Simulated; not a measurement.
## GaN: single-point calculation (part 1 of 2)

GaN (P6₃mc, 16 atoms in the cell), computed with DFT HSE06, scalar-relativistic, plane waves, PAW, no spin polarisation (unnamed code).

The structure derives from a Materials Project entry. It belongs to a series of runs on one base structure; here: the perfect crystal in a cell of 16 atoms.

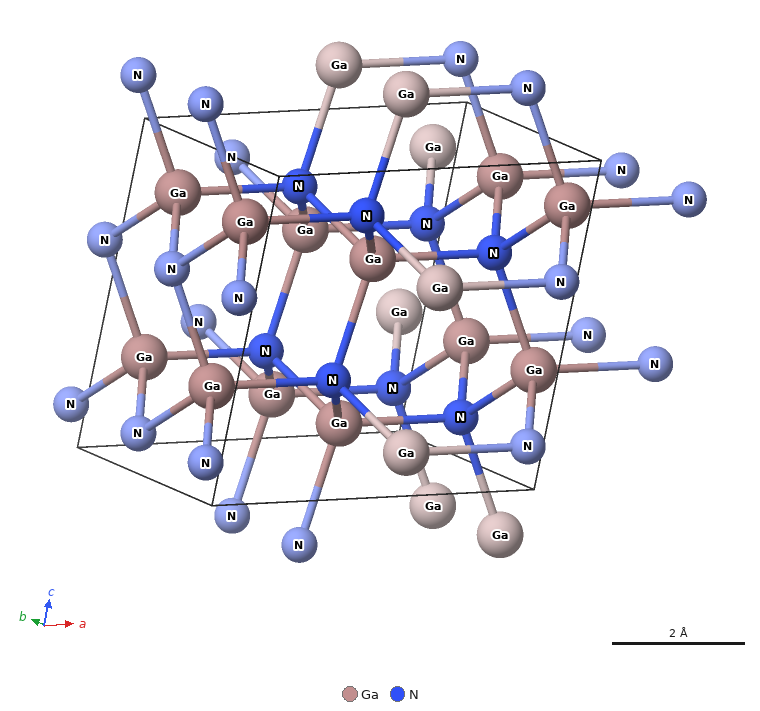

The structure (ball-and-stick view of the cell of the calculation, seen slightly off an axis; neighbours outside the cell are drawn fainter). Near neighbours in the crystal (not all of them lie inside the picture): Ga has 4 N at 1.95 Å; N has 4 Ga at 1.95 Å.

## Key numbers

```json
{"quantity": "outcome", "value": "converged"}
{"quantity": "space group (tolerance 0.01 Å)", "value": "P6₃mc (186)"}
{"quantity": "electrons treated", "value": "144"}
{"quantity": "free energy", "value": "−33347.0721 eV"}
{"quantity": "Fermi energy", "value": "10.552 eV"}
{"quantity": "gap on the k-point mesh", "value": "3.23 eV"}
{"quantity": "pressure", "value": "−0.05 GPa"}
{"quantity": "largest force (length of the vector)", "value": "0.001 eV/Å"}
{"quantity": "hardware", "value": "8 threads of Intel Xeon @ 2.90GHz (Ice Lake), 192 GiB of memory available, shared host"}
{"quantity": "wall time", "value": "13 s (CPU time 83 s)"}
{"quantity": "peak memory", "value": "1.6 GiB"}
```

## Remarks

The program warns: the exchange loop's threshold is looser than advised for the stress; the SCF threshold is looser than advised for the printed stress.

## Input
```yaml
crystal:
  lattice:
    - [0.0, 0.0, 5.1783614985]
    - [-3.1845853157, -5.5158635678, 0.0]
    - [6.3691706314, 0.0, 0.0]
  atoms:
    - { symbol: Ga, position: [0.4988919422, 0.3333333333, 0.1666666667] }
    - { symbol: Ga, position: [0.4988919422, 0.3333333333, 0.6666666667] }
    - { symbol: Ga, position: [0.4988919422, 0.8333333333, 0.1666666667] }
    - { symbol: Ga, position: [0.4988919422, 0.8333333333, 0.6666666667] }
    - { symbol: Ga, position: [0.9988919422, 0.1666666667, 0.8333333333] }
    - { symbol: Ga, position: [0.9988919422, 0.1666666667, 0.3333333333] }
    - { symbol: Ga, position: [0.9988919422, 0.6666666667, 0.8333333333] }
    - { symbol: Ga, position: [0.9988919422, 0.6666666667, 0.3333333333] }
    - { symbol: "N", position: [0.8761080578, 0.3333333333, 0.1666666667] }
    - { symbol: "N", position: [0.8761080578, 0.3333333333, 0.6666666667] }
    - { symbol: "N", position: [0.8761080578, 0.8333333333, 0.1666666667] }
    - { symbol: "N", position: [0.8761080578, 0.8333333333, 0.6666666667] }
    - { symbol: "N", position: [0.3761080578, 0.1666666667, 0.8333333333] }
    - { symbol: "N", position: [0.3761080578, 0.1666666667, 0.3333333333] }
    - { symbol: "N", position: [0.3761080578, 0.6666666667, 0.8333333333] }
    - { symbol: "N", position: [0.3761080578, 0.6666666667, 0.3333333333] }
basis:
  ecutwfc: 420
  xc_grid: 2
kpoints:
  mp_grid: { grid: [2, 2, 2], shift: [0.0, 0.0, 0.0] }
hamiltonian:
  xc: hse06
scf:
  occupations: { method: gaussian, width: 0.01 }
output:
  forces: true
  stress: true
  eigenvalues: true
```

Launched with:
```bash
dft run input.yaml --threads 8 --pin off --max-ram 20480MiB --backend cpu --events-out ev --progress --plain --runs-dir out
```

## Output
```
Warning: output.stress: scf.convergence.dr2_threshold = 1e-7 eV (the SCF's general default) is looser than the 1.6e-9 eV advised for a printed stress (1e-10 eV for each atom of the cell: 16). What an SCF threshold leaves in a stress goes as its square root, and in the free energy as the threshold itself, and one threshold admits the most on a small cell: of the crystals measured, under no hybrid functional and no lock of the moments, on runs that ended without the residual-converged pass, on stresses that held no estimate of that error, the worst erred by over 100 MPa in a component at 1e-7 eV an atom and by under 5 at 1e-10. Set scf.convergence.dr2_threshold to 1.6e-9 eV or tighter. The threshold is an SCF's pass mark: one that does not reach it within its budget of iterations ends unconverged, or closes short of it on a stop that the run arms, and scf.convergence.dr2_threshold's page says what that costs each kind of run
Warning: output.stress: scf.exx.energy_threshold = 1e-6 eV is looser than the 1.6e-7 eV advised for a stress under a hybrid functional (1e-8 eV for each atom of the cell: 16). Every SCF of the exchange loop can meet its threshold on dr2 while the loop round them stops early: no threshold on dr2 bounds what that leaves in the stress. Set scf.exx.energy_threshold to 1.6e-7 eV or tighter. The threshold is the loop's pass mark: a loop that does not reach it within its budget of cycles ends unconverged, and scf.exx.energy_threshold's page has the law
exact exchange: scf.exx.singularity resolves to wigner_seitz, which cuts the screened interaction at the faces of the exchange supercell's Wigner-Seitz cell, so that each pair interacts once, at the shortest of its separations (the periodic images that this leaves out come, for a point-like exchange hole, to about 0.002 eV on a filled level). The cut falls within the interaction's reach, and what an exchange supercell this small leaves in the energy, the band gaps and, where it is computed, the pressure is not bounded here. The exchange supercell (the smallest cell that an SCF of this deck is solved on times the 2×2×2 mesh of the exchange sum) has its nearest image at L = 10.36 Å, 2.15 times the interaction's range 1/ω = 4.81 Å. A denser mesh of the exchange sum (kpoints.mp_grid; where a k-mesh is refused, the cell repeated along its short axes), shrinks what is left. The k-mesh (kpoints.mp_grid) can leave an error of its own, as it does under a semilocal functional: two runs of this structure under PBE, one on that k-mesh and one on a denser one or on the cell repeated (per cell), show about how large it is in the energy; in a metal the hybrid's can be larger than they show. Converge the k-mesh under the hybrid itself. See scf.exx.q_mesh
Engine: dft, x86_64-unknown-linux-gnu
Pseudopotentials: kind: paw
Pseudopotential: Ga, paw, valence charge 13, recommended cutoff 420 eV (normal), Ga.paw
Pseudopotential: N, paw, valence charge 5, recommended cutoff 420 eV (normal), N.paw
Functional definition: HSE06
  parameter a = 0.25
  parameter omega = 0.11/bohr
  exchange = pbe_x - a*pbe_x_sr(omega) + a*exact_x_sr(omega)
  correlation = pbe_c
Crystal: 16 atoms, lattice volume = 181.923 Å³
Basis set: ecut = 420 eV, 3545 PW (Γ), exchange–correlation on 72×90×90 points (8 copies of the dense FFT grid, shifted against one another)
Bands: 88, of which v1, the nominal top of the filled ones, is band 72 counted from 1 (71 counted from 0)
Symmetry: 48 space group operations
Space group: P63mc (ITA 186), of the structure as read, at distance tolerance 5.7e-5 Å
k-points: 4 of 8
Non-local potential: Ga, projectors of the file, l = 0: 2, l = 1: 2, l = 2: 3, l = 3: 1
Non-local potential: N, projectors of the file, l = 0: 2, l = 1: 2, l = 2: 1
PAW form: soft (Blöchl's): semilocal exchange-correlation on the pseudo side does not see the compensation charge
PAW frozen core: Ga, regenerated for the run's functional, and the local potential with it (the file was generated under x = pbe(κ = 0.804, μ = 0.2195149727645171), c = pbe(β = 0.06672455060314922))
PAW frozen core: N, regenerated for the run's functional, and the local potential with it (the file was generated under x = pbe(κ = 0.804, μ = 0.2195149727645171), c = pbe(β = 0.06672455060314922))
PAW one-centre angular grid: Ga, 590 points (default); XC on 64 Gauss nodes
PAW one-centre angular grid: N, 110 points (default); XC on 64 Gauss nodes
Initial density: superposition of atomic densities (neutral atoms: chi_scale 0, normalization atom), corrected by the library's trained network
Initial wavefunctions: pseudopotential atomic-orbital guess
Functional: x = pbe(κ = 0.804, μ = 0.2195149727645171), c = pbe(β = 0.06672455060314922), warm-up for x = pbe(κ = 0.804, μ = 0.2195149727645171) + 0.25 (exact − pbe) at short range (hse, ω = 0.20786987370883472 Å⁻¹), c = pbe(β = 0.06672455060314922); HSE06 as pw.x's `hse` composes it (authors' and Libxc's form: `xc: wpbeh`)
SCF iter   1: F=—  HF=-33343.000151 eV  |F-HF|=—  |Δ(HF+E_count)|=         —  Δρ=1.65e-3  dr2=2.83e-3  ethr=1.77e-3  ⟨swp⟩=9.0  Hψ=1608  notcnv=0
preconditioner: auto → none  [insulator: Δε(μ)=1.935 eV  Ē_g=16.616 eV  σ=0.010 eV  W_gap=1.00  n_scr=58 (ndim 8)  ℏωp=33.0 eV  f_vac=0.009  D(μ)=0.00/eV (n_scr^D=0)]
SCF iter   2: F=—  HF=-33343.003243 eV  |F-HF|=—  |Δ(HF+E_count)|=   3.09e-3  Δρ=7.37e-4  dr2=3.83e-4  ethr=1.97e-6  ⟨swp⟩=6.2  Hψ=1296  notcnv=0  defer=2
SCF iter   3: F=-33343.003756 eV  HF=-33343.003618 eV  |F-HF|=1.38e-4  |Δ(HF+E_count)|=   3.75e-4  Δρ=3.40e-4  dr2=8.50e-5  ethr=2.66e-7  ⟨swp⟩=3.0  Hψ=684  notcnv=0
SCF 1 stopped early in 3 iterations: F = -33343.003756 eV  dr2 = 8.50e-5
  greatest PAW one-centre occupation: 0.995 electrons in one spin orbital (limit 2), on the Ga atom at site 7 (counted from 0), in its partial waves of l = 2
Initial density: handed on by an earlier stage of this run
Initial wavefunctions: those handed on with the density
Functional: x = pbe(κ = 0.804, μ = 0.2195149727645171) + 0.25 (exact − pbe) at short range (hse, ω = 0.20786987370883472 Å⁻¹), c = pbe(β = 0.06672455060314922); HSE06 as pw.x's `hse` composes it (authors' and Libxc's form: `xc: wpbeh`)
Exchange kernel: α = 0.2500, screened, ω = 0.2079 Å⁻¹, Wigner–Seitz truncation, v(0) = 961.6911 eV·Å³, q-mesh 2×2×2, nearest image of the exchange supercell L = 10.36 Å, pair-density grid 30×36×36, without the augmentation charges, whose exchange is taken in its separable form by FFT convolution over the k-point mesh (sized by the pseudopotential files, 36×40×40 at the most), smooth part of the exact exchange by density-matrix convolution
Frozen-core exchange: fock
SCF iter   1: F=—  HF=-33347.124405 eV  |F-HF|=—  |Δ(HF+E_count)|=         —  Δρ=1.77e-2  dr2=2.25e-1  ethr=5.90e-7  ⟨swp⟩=10.0  Hψ=1903  notcnv=0
preconditioner: auto → none  [insulator: Δε(μ)=3.191 eV  Ē_g=19.730 eV  σ=0.010 eV  W_gap=1.00  n_scr=58 (ndim 8)  ℏωp=33.0 eV  f_vac=0.009  D(μ)=0.00/eV (n_scr^D=0)]
SCF iter   2: F=—  HF=-33347.013233 eV  |F-HF|=—  |Δ(HF+E_count)|=   1.11e-1  Δρ=4.32e-3  dr2=2.35e-2  ethr=5.90e-7  ⟨swp⟩=5.0  Hψ=1462  notcnv=0
SCF iter   3: F=—  HF=-33347.075568 eV  |F-HF|=—  |Δ(HF+E_count)|=   6.23e-2  Δρ=4.38e-3  dr2=1.28e-2  ethr=5.90e-7  ⟨swp⟩=5.0  Hψ=1410  notcnv=0
SCF iter   4: F=—  HF=-33347.073604 eV  |F-HF|=—  |Δ(HF+E_count)|=   1.96e-3  Δρ=1.53e-3  dr2=2.14e-3  ethr=5.90e-7  ⟨swp⟩=4.0  Hψ=1100  notcnv=0
SCF iter   5: F=—  HF=-33347.073608 eV  |F-HF|=—  |Δ(HF+E_count)|=   4.45e-6  Δρ=4.34e-4  dr2=3.87e-4  ethr=5.90e-7  ⟨swp⟩=3.0  Hψ=836  notcnv=0
SCF iter   6: F=—  HF=-33347.074749 eV  |F-HF|=—  |Δ(HF+E_count)|=   1.14e-3  Δρ=2.81e-4  dr2=5.96e-5  ethr=2.06e-7  ⟨swp⟩=4.0  Hψ=1167  notcnv=0
iter 7 solved again at ethr=4.21e-10 eV; its pass at ethr=3.94e-8 eV (dr2=6.07e-7 eV) is discarded
SCF iter   7: F=-33347.074706 eV  HF=-33347.074706 eV  |F-HF|=3.71e-7  |Δ(HF+E_count)|=   4.29e-5  Δρ=3.05e-5  dr2=3.47e-6  ethr=4.21e-10  ⟨swp⟩=3.8  Hψ=1734  notcnv=0
SCF 2 stopped early in 7 iterations: F = -33347.074706 eV  dr2 = 3.47e-6
  Residual-converged pass: ⟨swp⟩=3.0  Hψ=732  notcnv=0  max |occ|·‖R‖ = 6.5e-6 eV (tolerance 6.7e-6 eV)  dr2=3.47e-6  dr2_onsite=2.28e-7  max |Δocc| = 0.0e0
  greatest PAW one-centre occupation: 0.996 electrons in one spin orbital (limit 2), on the Ga atom at site 7 (counted from 0), in its partial waves of l = 2
hybrid outer 1: dexx = +7.167e-2 eV, tail = 2.42e-4 eV
Exchange kernel: α = 0.2500, screened, ω = 0.2079 Å⁻¹, Wigner–Seitz truncation, v(0) = 961.6911 eV·Å³, q-mesh 2×2×2, nearest image of the exchange supercell L = 10.36 Å, pair-density grid 30×36×36, without the augmentation charges, whose exchange is taken in its separable form by FFT convolution over the k-point mesh (sized by the pseudopotential files, 36×40×40 at the most), smooth part of the exact exchange by density-matrix convolution
Frozen-core exchange: fock
```
